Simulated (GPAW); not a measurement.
# LiTiO2 (R3m): the Ti K absorption edge, part 3 of 3

How does the Ti K edge of LiTiO2 (R3m) move when the bonds are compressed or stretched?

GPAW 26.7.0; X-ray absorption from dipole matrix elements to empty bands, plane-wave PAW LDA.

So far. Step 4 (Spectrum with XCH, Ti atom 1): The total-energy difference is 4970.65 eV. One term is added: -22.68 eV, since the hole is spin-paired here and a spin-polarised one costs that much less in the free atom (computed apart). The photon energy is then 4947.97 eV. The tabulated edge of the element is 4966 eV. The functional leaves an error in such absolute values: in the free atom LDA prices this hole 13.2 eV below PBE (computed apart), and PBE is itself good to a few eV.

## (7) Supercell without a hole, the energy reference

Level of this step: plane-wave PAW DFT, LDA, self-consistent field (GPAW).

The cell changes for the next run, so it gets a reference energy of its own.

The cell differs from the one that the last finished run ended in (a 5.716 → 5.893 Å, b 5.716 → 5.893 Å, c 6.091 → 6.279 Å).

scf.py

```python
import numpy as np
from ase import Atoms
from ase.parallel import parprint, paropen
from gpaw import GPAW, PW, FermiDirac, Mixer, MixerDif, setup_paths
from gpaw.test import gen
setup_paths.insert(0, '.')
gen('Ti', name='nch1s', xcname='LDA', corehole=(1, 0, 0), write_xml=True)
from gpaw.mpi import world
world.barrier()

atoms = Atoms('Ti4O8Li4',
    cell=[[-5.89262582, 0, 0],
     [2.94631291, -5.10316365, 0],
     [2.94631291, -1.70105455, 5.27783768]],
    scaled_positions=[[0.001256, 0.998744, 0.003768],
     [0.501256, 0.498744, 0.003768],
     [0.501256, 0.998744, 0.003768],
     [0.001256, 0.498744, 0.003768],
     [0.411449, 0.588551, 0.234347],
     [0.911449, 0.088551, 0.234347],
     [0.911449, 0.588551, 0.234347],
     [0.411449, 0.088551, 0.234347],
     [0.592647, 0.407353, 0.777941],
     [0.092647, 0.907353, 0.777941],
     [0.092647, 0.407353, 0.777941],
     [0.592647, 0.907353, 0.777941],
     [0.827982, 0.172018, 0.483946],
     [0.327982, 0.672018, 0.483946],
     [0.327982, 0.172018, 0.483946],
     [0.827982, 0.672018, 0.483946]],
    pbc=True)
atoms.calc = calc = GPAW(legacy_gpaw=True, mode=PW(500), xc='LDA', setups={0: 'nch1s'},
    kpts={'size': (4, 4, 4), 'gamma': True}, occupations=FermiDirac(0.1),
    charge=0, mixer=Mixer(0.1, 5, 50), maxiter=150,
    convergence={'density': 0.0001}, txt='scf.txt')
energy = atoms.get_potential_energy() + calc.get_reference_energy()
ef = calc.get_fermi_level()
out = dict(energy=energy, fermi=ef, forces=atoms.get_forces().tolist())
parprint(f'all-electron energy {energy:.4f} eV, Fermi level {ef:.4f} eV')
ev = np.array([[calc.get_eigenvalues(k, s) for k in range(len(calc.get_ibz_k_points()))] for s in range(calc.get_number_of_spins())])
out['homo'], out['lumo'], out['counts'] = ev[ev < ef].max(), ev[ev > ef].min(), sorted(set((ev < ef).sum((0, 2)).tolist()))
out['filled'] = (ev[:, 0] < ef).sum(1).tolist()
import json
with paropen('out.json', 'w') as f:
    json.dump(out, f)
```

Run with:

```
$ OMP_NUM_THREADS=1 mpirun -n 2 gpaw python scf.py
```

Numbers of over 12 decimals in the logs are rounded to 6 here.

Output:

```text
Input parameters:
  convergence: {density: 0.0001}
  kpts: {gamma: True,
         size: (4, 4, 4)}
  maxiter: 150
  mixer: {backend: pulay,
          beta: 0.1,
          method: separate,
          nmaxold: 5,
          weight: 50}
  mode: {ecut: 500.0,
         name: pw}
  occupations: {fixmagmom: False,
                name: fermi-dirac,
                width: 0.1}
  setups: {0: nch1s}

Initialize ...

[...]
<dir> UserWarning: Initial realspace grid (32,32,35) inconsistent with symmetries.
  warnings.warn(
<dir> UserWarning: Using symmetrized grid: (35,35,35).

  warnings.warn('Using symmetrized grid: ({},{},{}).\n'.format(*N_c))
<dir> UserWarning: Initial realspace grid (32,32,35) inconsistent with symmetries.
  warnings.warn(
<dir> UserWarning: Using symmetrized grid: (35,35,35).

  warnings.warn('Using symmetrized grid: ({},{},{}).\n'.format(*N_c))
all-electron energy -109841.8598 eV, Fermi level 7.1773 eV
[key lines of the parts left out:]
Converged after 19 iterations.
Dipole moment: (-4.462769, 2.576580, -2.374569) |e|*Ang
Free energy:   -124.473801
Fermi level: 7.17733
```

The job ended after 2.1 min (2 MPI ranks of Arm Neoverse V2, shared host; peak memory 0.39 GiB).

Reference energy: -109841.860 eV with the cores included.

## (8) Spectrum with XCH, Ti atom 1

Shorter bonds are expected to push antibonding states and scattering resonances up, and longer ones down; the cell is scaled to test that.

Changed against the first core-hole run: volume scale from 1 to 1.03.

xas.py

```python
import numpy as np
from ase import Atoms
from ase.parallel import parprint, paropen
from gpaw import GPAW, PW, FermiDirac, Mixer, MixerDif, setup_paths
from gpaw.test import gen
setup_paths.insert(0, '.')
gen('Ti', name='fch1s', xcname='LDA', corehole=(1, 0, 1), write_xml=True)
from gpaw.mpi import world
world.barrier()

atoms = Atoms('Ti4O8Li4',
    cell=[[-5.89262582, 0, 0],
     [2.94631291, -5.10316365, 0],
     [2.94631291, -1.70105455, 5.27783768]],
    scaled_positions=[[0.001256, 0.998744, 0.003768],
     [0.501256, 0.498744, 0.003768],
     [0.501256, 0.998744, 0.003768],
     [0.001256, 0.498744, 0.003768],
     [0.411449, 0.588551, 0.234347],
     [0.911449, 0.088551, 0.234347],
     [0.911449, 0.588551, 0.234347],
     [0.411449, 0.088551, 0.234347],
     [0.592647, 0.407353, 0.777941],
     [0.092647, 0.907353, 0.777941],
     [0.092647, 0.407353, 0.777941],
     [0.592647, 0.907353, 0.777941],
     [0.827982, 0.172018, 0.483946],
     [0.327982, 0.672018, 0.483946],
     [0.327982, 0.172018, 0.483946],
     [0.827982, 0.672018, 0.483946]],
    pbc=True)
atoms.calc = calc = GPAW(legacy_gpaw=True, mode=PW(500), xc='LDA', setups={0: 'fch1s'},
    kpts={'size': (4, 4, 4), 'gamma': True}, occupations=FermiDirac(0.1),
    charge=-1, mixer=Mixer(0.1, 5, 50), maxiter=150,
    convergence={'density': 0.0001}, txt='scf.txt')
energy = atoms.get_potential_energy() + calc.get_reference_energy()
ef = calc.get_fermi_level()
out = dict(energy=energy, fermi=ef, forces=atoms.get_forces().tolist())
parprint(f'all-electron energy {energy:.4f} eV, Fermi level {ef:.4f} eV')
ev = np.array([[calc.get_eigenvalues(k, s) for k in range(len(calc.get_ibz_k_points()))] for s in range(calc.get_number_of_spins())])
out['homo'], out['lumo'], out['counts'] = ev[ev < ef].max(), ev[ev > ef].min(), sorted(set((ev < ef).sum((0, 2)).tolist()))
out['filled'] = (ev[:, 0] < ef).sum(1).tolist()

from ase.units import Ha
from gpaw.xas import dipole_matrix_elements
nb = int(calc.get_number_of_electrons() / 2) + 117
top, nb = nb, nb + 8 + nb // 12
nscf = calc.fixed_density(kpts={'size': (4, 4, 4), 'gamma': True}, nbands=nb,
    convergence={'bands': top, 'eigenstates': 1e-5}, maxiter=60, txt='nscf.txt')
cell = atoms.cell.array
ops = [cell.T @ U.T @ np.linalg.inv(cell.T) for U in nscf.wfs.kd.symmetry.op_scc]
E = np.arange(-6, 34, 0.1)
fwhm = np.interp(E, [4, 25], [0.94, 3.5])
Y, X, zero, highest = 0, 0, 1e9, 1e9
for spin in range(nscf.get_number_of_spins()):
    wfs = nscf.wfs
    A = dipole_matrix_elements(wfs.setups[0])
    eps = np.zeros((wfs.kd.nibzkpts, nb))
    d = np.zeros((3, A.shape[1], wfs.kd.nibzkpts, nb), complex)
    for kpt in wfs.kpt_u:
        if kpt.s == spin and 0 in kpt.P_ani:
            eps[kpt.k] = kpt.eps_n * Ha
            d[:, :, kpt.k] = (kpt.weight * wfs.nspins / 2) ** 0.5 * np.inner(A, kpt.P_ani[0])
    world.sum(eps)
    world.sum(d)
    T = np.einsum('amkn,bmkn->abkn', d, d.conj()).real
    T = sum(np.einsum('ai,ijkn,bj->abkn', R, T, R) for R in ops) / len(ops)
    empty = eps > ef
    zero, highest = min(zero, eps[empty].min()), min(highest, eps[:, top - 1].min())
    lines = [(eps, T, empty)] if spin == 0 else lines + [(eps, T, empty)]
for eps, T, empty in lines:
    f = np.einsum('aakn->akn', T).reshape(3, -1)
    x = eps.ravel() - zero
    w = np.interp(x, E, fwhm) / 2.35482
    g = np.exp(-0.5 * ((E[:, None] - x) / w) ** 2) / (w * (2 * np.pi) ** 0.5)
    Y = Y + (f * empty.ravel()) @ g.T
    X = X + (f * ~empty.ravel()) @ g.T
out.update(E=E.round(2).tolist(), xas=Y.tolist(), xes=X.tolist(), zero=zero, valid=highest - zero, nk=len(eps), nb=nb)
for i in range(0, len(E), 10):
    parprint(f'{E[i]:7.2f}', *(f'{v:10.3e}' for v in Y[:, i]))
import json
with paropen('out.json', 'w') as f:
    json.dump(out, f)
```

Run with:

```
$ OMP_NUM_THREADS=1 mpirun -n 2 gpaw python xas.py
```

Output:

```text
Input parameters:
  charge: -1
  convergence: {density: 0.0001}
  kpts: {gamma: True,
         size: (4, 4, 4)}
  maxiter: 150
  mixer: {backend: pulay,
          beta: 0.1,
          method: separate,
          nmaxold: 5,
          weight: 50}
  mode: {ecut: 500.0,
         name: pw}
  occupations: {fixmagmom: False,
                name: fermi-dirac,
                width: 0.1}
  setups: {0: fch1s}

Initialize ...

[...]
warnings.warn('Using symmetrized grid: ({},{},{}).\n'.format(*N_c))
<dir> UserWarning: Initial realspace grid (32,32,35) inconsistent with symmetries.
  warnings.warn(
<dir> UserWarning: Using symmetrized grid: (35,35,35).

  warnings.warn('Using symmetrized grid: ({},{},{}).\n'.format(*N_c))
all-electron energy -104871.1391 eV, Fermi level 6.9808 eV
[...]
32.00  6.173e-07  6.173e-07  2.895e-07
  33.00  5.412e-07  5.412e-07  2.696e-07
[key lines of the parts left out:]
Converged after 21 iterations.
Dipole moment: (-4.451429, 2.570032, -2.351909) |e|*Ang
Free energy:   -136.106217
Fermi level: 6.98076
```

It took 6.3 min on 2 MPI ranks; peak memory 0.64 GiB; 13 min of CPU time.

| E (eV) | first run | this run |
| --- | --- | --- |
| -2.0 | 0.00 | 0.00 |
| -1.0 | 0.00 | 0.00 |
| 0.0 | 0.01 | 0.00 |
| 1.0 | 0.01 | 0.01 |
| 2.0 | 0.03 | 0.04 |
| 3.0 | 0.06 | 0.05 |
| 4.0 | 0.04 | 0.05 |
| 5.0 | 0.28 | 0.35 |
| 6.0 | 0.41 | 0.37 |
| 7.0 | 0.42 | 0.54 |
| 8.0 | 1.10 | 1.13 |
| 9.0 | 1.00 | 0.85 |
| 10.0 | 0.75 | 0.72 |
| 11.0 | 0.75 | 0.81 |
| 12.0 | 1.08 | 1.19 |
| 13.0 | 1.47 | 1.55 |
| 14.0 | 1.67 | 1.63 |
| 15.0 | 1.59 | 1.54 |
| 16.0 | 1.60 | 1.75 |
| 17.0 | 2.11 | 2.32 |
| 18.0 | 2.52 | 2.42 |
| 19.0 | 2.21 | 1.90 |
| 20.0 | 1.67 | 1.44 |
| 21.0 | 1.33 | 1.18 |
| 22.0 | 1.14 | 1.03 |
| 23.0 | 1.05 | 0.99 |
| 24.0 | 1.02 | 0.97 |
| 25.0 | 0.99 | 0.93 |
| 26.0 | 0.95 | 0.89 |
| 27.0 | 0.93 | 0.91 |
| 28.0 | 0.96 | 0.99 |
| 29.0 | 1.06 | 1.09 |
| 30.0 | 1.15 | 1.14 |
| 31.0 | 1.17 | 1.12 |
| 32.0 | 1.13 | 1.05 |

This run also has another mesh (4×4×4 against 5×5×5), so the 9 % r.m.s. difference can't be laid on the changed setting alone. The highest intensity below 24 eV goes from 18.1 eV (2.52) to 17.6 eV (2.48).

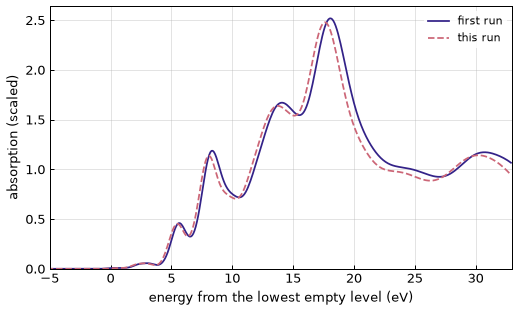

The effect of the change (volume scale from 1 to 1.03).

The photon energy of the zero moves by +0.07 eV.

## (9) Supercell without a hole, the energy reference

The cell changes for the next run, so it gets a reference energy of its own.

The cell differs from the one that the last finished run ended in (a 5.893 → 5.949 Å, b 5.893 → 5.949 Å, c 6.279 → 6.340 Å).

scf.py, as its differences from that of step 7:

```diff
@@ -11,5 +11,5 @@
 atoms = Atoms('Ti4O8Li4',
-    cell=[[-5.89262582, 0, 0],
-     [2.94631291, -5.10316365, 0],
-     [2.94631291, -1.70105455, 5.27783768]],
+    cell=[[-5.94928916, 0, 0],
+     [2.97464458, -5.15223555, 0],
+     [2.97464458, -1.71741185, 5.32858923]],
     scaled_positions=[[0.001256, 0.998744, 0.003768],
```

Run with:

```
$ OMP_NUM_THREADS=1 mpirun -n 2 gpaw python scf.py
```

Output:

```text
Input parameters:
  convergence: {density: 0.0001}
  kpts: {gamma: True,
         size: (4, 4, 4)}
  maxiter: 150
  mixer: {backend: pulay,
          beta: 0.1,
          method: separate,
          nmaxold: 5,
          weight: 50}
  mode: {ecut: 500.0,
         name: pw}
  occupations: {fixmagmom: False,
                name: fermi-dirac,
                width: 0.1}
  setups: {0: nch1s}

Initialize ...

[...]
<dir> UserWarning: Initial realspace grid (32,32,35) inconsistent with symmetries.
  warnings.warn(
<dir> UserWarning: Using symmetrized grid: (35,35,35).

  warnings.warn('Using symmetrized grid: ({},{},{}).\n'.format(*N_c))
<dir> UserWarning: Initial realspace grid (32,32,35) inconsistent with symmetries.
  warnings.warn(
<dir> UserWarning: Using symmetrized grid: (35,35,35).

  warnings.warn('Using symmetrized grid: ({},{},{}).\n'.format(*N_c))
all-electron energy -109841.3623 eV, Fermi level 6.8559 eV
[key lines of the parts left out:]
Converged after 20 iterations.
Dipole moment: (-4.514401, 2.606390, -2.430572) |e|*Ang
Free energy:   -123.981204
Fermi level: 6.85591
```

It took 2.2 min on 2 MPI ranks; peak memory 0.4 GiB.

Reference energy: -109841.362 eV with the cores included.

## (10) Spectrum with XCH, Ti atom 1

Shorter bonds are expected to push antibonding states and scattering resonances up, and longer ones down; the cell is scaled to test that.

Changed against the first core-hole run: volume scale from 1 to 1.06.

xas.py, as its differences from that of step 8:

```diff
@@ -11,5 +11,5 @@
 atoms = Atoms('Ti4O8Li4',
-    cell=[[-5.89262582, 0, 0],
-     [2.94631291, -5.10316365, 0],
-     [2.94631291, -1.70105455, 5.27783768]],
+    cell=[[-5.94928916, 0, 0],
+     [2.97464458, -5.15223555, 0],
+     [2.97464458, -1.71741185, 5.32858923]],
     scaled_positions=[[0.001256, 0.998744, 0.003768],
@@ -45,3 +45,3 @@
 from gpaw.xas import dipole_matrix_elements
-nb = int(calc.get_number_of_electrons() / 2) + 117
+nb = int(calc.get_number_of_electrons() / 2) + 120
 top, nb = nb, nb + 8 + nb // 12
```

Run with:

```
$ OMP_NUM_THREADS=1 mpirun -n 2 gpaw python xas.py
```

Output:

```text
Input parameters:
  charge: -1
  convergence: {density: 0.0001}
  kpts: {gamma: True,
         size: (4, 4, 4)}
  maxiter: 150
  mixer: {backend: pulay,
          beta: 0.1,
          method: separate,
          nmaxold: 5,
          weight: 50}
  mode: {ecut: 500.0,
         name: pw}
  occupations: {fixmagmom: False,
                name: fermi-dirac,
                width: 0.1}
  setups: {0: fch1s}

Initialize ...

[...]
warnings.warn('Using symmetrized grid: ({},{},{}).\n'.format(*N_c))
<dir> UserWarning: Initial realspace grid (32,32,35) inconsistent with symmetries.
  warnings.warn(
<dir> UserWarning: Using symmetrized grid: (35,35,35).

  warnings.warn('Using symmetrized grid: ({},{},{}).\n'.format(*N_c))
all-electron energy -104870.5763 eV, Fermi level 6.6561 eV
[...]
32.00  5.752e-07  5.752e-07  2.736e-07
  33.00  4.770e-07  4.771e-07  2.645e-07
[key lines of the parts left out:]
Converged after 22 iterations.
Dipole moment: (-4.502687, 2.599626, -2.406856) |e|*Ang
Free energy:   -135.550370
Fermi level: 6.65607
```

It took 6.2 min on 2 MPI ranks; peak memory 0.66 GiB.

| E (eV) | first run | this run |
| --- | --- | --- |
| -2.0 | 0.00 | 0.00 |
| -1.0 | 0.00 | 0.00 |
| 0.0 | 0.01 | 0.00 |
| 1.0 | 0.01 | 0.01 |
| 2.0 | 0.03 | 0.04 |
| 3.0 | 0.06 | 0.05 |
| 4.0 | 0.04 | 0.07 |
| 5.0 | 0.28 | 0.38 |
| 6.0 | 0.41 | 0.36 |
| 7.0 | 0.42 | 0.63 |
| 8.0 | 1.10 | 1.09 |
| 9.0 | 1.00 | 0.78 |
| 10.0 | 0.75 | 0.70 |
| 11.0 | 0.75 | 0.88 |
| 12.0 | 1.08 | 1.28 |
| 13.0 | 1.47 | 1.58 |
| 14.0 | 1.67 | 1.60 |
| 15.0 | 1.59 | 1.56 |
| 16.0 | 1.60 | 1.92 |
| 17.0 | 2.11 | 2.43 |
| 18.0 | 2.52 | 2.25 |
| 19.0 | 2.21 | 1.68 |
| 20.0 | 1.67 | 1.30 |
| 21.0 | 1.33 | 1.08 |
| 22.0 | 1.14 | 0.97 |
| 23.0 | 1.05 | 0.95 |
| 24.0 | 1.02 | 0.93 |
| 25.0 | 0.99 | 0.88 |
| 26.0 | 0.95 | 0.86 |
| 27.0 | 0.93 | 0.92 |
| 28.0 | 0.96 | 1.02 |
| 29.0 | 1.06 | 1.10 |
| 30.0 | 1.15 | 1.12 |
| 31.0 | 1.17 | 1.07 |
| 32.0 | 1.13 | 0.96 |

This run also has another mesh (4×4×4 against 5×5×5), so the 15 % r.m.s. difference can't be laid on the changed setting alone. The highest intensity below 24 eV goes from 18.1 eV (2.52) to 17.3 eV (2.46).

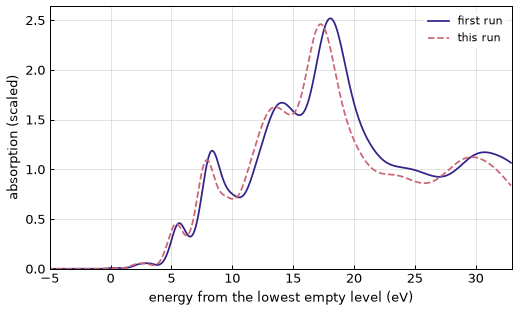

The effect of the change (volume scale from 1 to 1.06).

The photon energy of the zero moves by +0.14 eV.

## (11) The volumes side by side

| volume | nearest distance (Å) | shift of the zero (eV) | maximum 1 (eV above own zero) | maximum 2 (eV above own zero) | maximum 3 (eV above own zero) | maximum 4 (eV above own zero) |
| --- | --- | --- | --- | --- | --- | --- |
| 0.94 | 2.015 | -0.16 | 5.9 | 8.8 | 14.6 | 18.9 |
| 1 | 2.057 | +0.00 | 5.6 | 8.4 | 14.1 | 18.1 |
| 1.03 | 2.077 | +0.07 | 5.5 | 8.1 | 13.7 | 17.6 |
| 1.06 | 2.097 | +0.14 | 5.4 | 7.9 | 13.5 | 17.3 |

The curves, each shifted by its zero's change so that they share one photon-energy axis, counted from the zero at V × 1:

| E (eV) | V × 0.94 | V × 1 | V × 1.03 | V × 1.06 |
| --- | --- | --- | --- | --- |
| -2.0 | 0.00 | 0.00 | 0.00 | 0.00 |
| -1.0 | 0.00 | 0.00 | 0.00 | 0.00 |
| 0.0 | 0.01 | 0.01 | 0.00 | 0.00 |
| 1.0 | 0.01 | 0.01 | 0.01 | 0.01 |
| 2.0 | 0.03 | 0.03 | 0.04 | 0.04 |
| 3.0 | 0.06 | 0.06 | 0.05 | 0.05 |
| 4.0 | 0.04 | 0.04 | 0.05 | 0.05 |
| 5.0 | 0.27 | 0.28 | 0.33 | 0.33 |
| 6.0 | 0.43 | 0.41 | 0.39 | 0.39 |
| 7.0 | 0.37 | 0.42 | 0.50 | 0.54 |
| 8.0 | 1.06 | 1.10 | 1.12 | 1.09 |
| 9.0 | 1.22 | 1.00 | 0.87 | 0.81 |
| 10.0 | 0.85 | 0.75 | 0.72 | 0.71 |
| 11.0 | 0.75 | 0.75 | 0.79 | 0.83 |
| 12.0 | 0.98 | 1.08 | 1.16 | 1.23 |
| 13.0 | 1.38 | 1.47 | 1.53 | 1.56 |
| 14.0 | 1.72 | 1.67 | 1.63 | 1.61 |
| 15.0 | 1.69 | 1.59 | 1.55 | 1.55 |
| 16.0 | 1.56 | 1.60 | 1.71 | 1.84 |
| 17.0 | 1.81 | 2.11 | 2.28 | 2.39 |
| 18.0 | 2.42 | 2.52 | 2.44 | 2.31 |
| 19.0 | 2.58 | 2.21 | 1.94 | 1.75 |
| 20.0 | 2.12 | 1.67 | 1.46 | 1.33 |
| 21.0 | 1.63 | 1.33 | 1.19 | 1.10 |
| 22.0 | 1.36 | 1.14 | 1.04 | 0.98 |
| 23.0 | 1.22 | 1.05 | 0.99 | 0.95 |
| 24.0 | 1.14 | 1.02 | 0.97 | 0.93 |
| 25.0 | 1.12 | 0.99 | 0.93 | 0.89 |
| 26.0 | 1.09 | 0.95 | 0.89 | 0.86 |
| 27.0 | 1.05 | 0.93 | 0.90 | 0.91 |
| 28.0 | 1.01 | 0.96 | 0.98 | 1.00 |
| 29.0 | 1.04 | 1.06 | 1.08 | 1.10 |
| 30.0 | 1.14 | 1.15 | 1.14 | 1.12 |
| 31.0 | 1.22 | 1.17 | 1.13 | 1.08 |
| 32.0 | 1.23 | 1.13 | 1.06 | 0.98 |

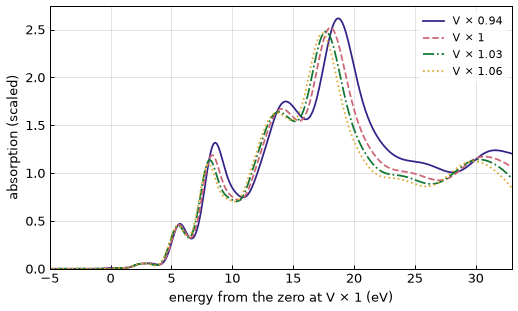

The edge at each volume, on one photon-energy scale.

## (12) Summary of results

```
absorber and edge                               : Ti K, atom 1 of the ground-state input (counted from 1)
surroundings                                    : 3 O at 2.06 Å and 3 O at 2.07 Å (octahedral, site symmetry 3m)
highest intensity below 24 eV                   : 18.1 eV above the zero, height 2.52
photon energy of the zero, with the added terms : 4948.0 eV (raw 4970.6 eV; LDA puts this hole about 13 eV below PBE, itself good to a few eV)
```

What this shows: From V × 0.94 to V × 1.06 the nearest distance grows by 0.082 Å and the zero moves by +0.30 eV. Above their own zero, the maxima move from 5.9 to 5.4 eV, from 8.8 to 7.9 eV, from 14.6 to 13.5 eV and from 18.9 to 17.3 eV. The one highest in energy moves most, in the direction that the rule ΔE·R² ≈ constant for scattering resonances gives. The meshes differ between volumes, which adds to the changes. The Ti K edge of atom 1, with 3 O at 2.06 Å and 3 O at 2.07 Å (octahedral, site symmetry 3m), has its highest intensity of the first 24 eV at 18.1 eV above the zero, near 4966 eV in photon energy (LDA puts this hole about 13 eV below PBE, itself good to a few eV), 2.5 times the mean level of the first 20 eV (Gaussian full width 0.94 eV up to 4 eV, rising linearly to 3.5 eV at 25 eV). At the Ti K edge of atom 1 polarisation matters most near 17.6 eV, where the curves differ by 1.3 on this scale. The strongest dipole feature below the main edge lies at 5.6 eV (height 0.46); the site lacks an inversion centre, which allows local p–d mixing besides the mixing with the neighbours' empty states; the run doesn't separate the two. The primitive cell holds an odd number of electrons, so a spin-paired run has to come out metallic; that is right for a metal, but some such compounds are magnetic or distorted insulators. Quadrupole 1s→3d transitions, which feed the pre-edge, are not in the dipole spectrum. The holes are only 5.8 Å apart, so the shape is probably not converged with cell size; no larger cell was run here. The mesh is coarse (0.26 Å⁻¹ between points), so small maxima may be mesh ripples. Lifetime broadening is put in by hand, and intensities beyond about 20 eV depend on it and on the partial waves. The structure is a computed Materials Project entry and may be a hypothetical form.

[Banner, clock and machine lines of the logs are left out without a mark of their own.]

[Logs are printed without paths, hosts, clocks, repeated set-up lines and the standing remarks that a program may print on its own settings, such as how far it seeks lower states.]

[Hosts, paths, dates, database ids (printed as entryN), source tags and the programs' standing remarks are cut or masked in the printed files.]

[Lists of maxima count a maximum above −3 eV only where it reaches 4 % of the highest in the window and stands out from its surroundings by 2 % of it (1.5 % where it reaches 55 %); shoulders and weaker maxima are passed over, and of the rest the first, up to two pre-edge ones and the few strongest are named.]
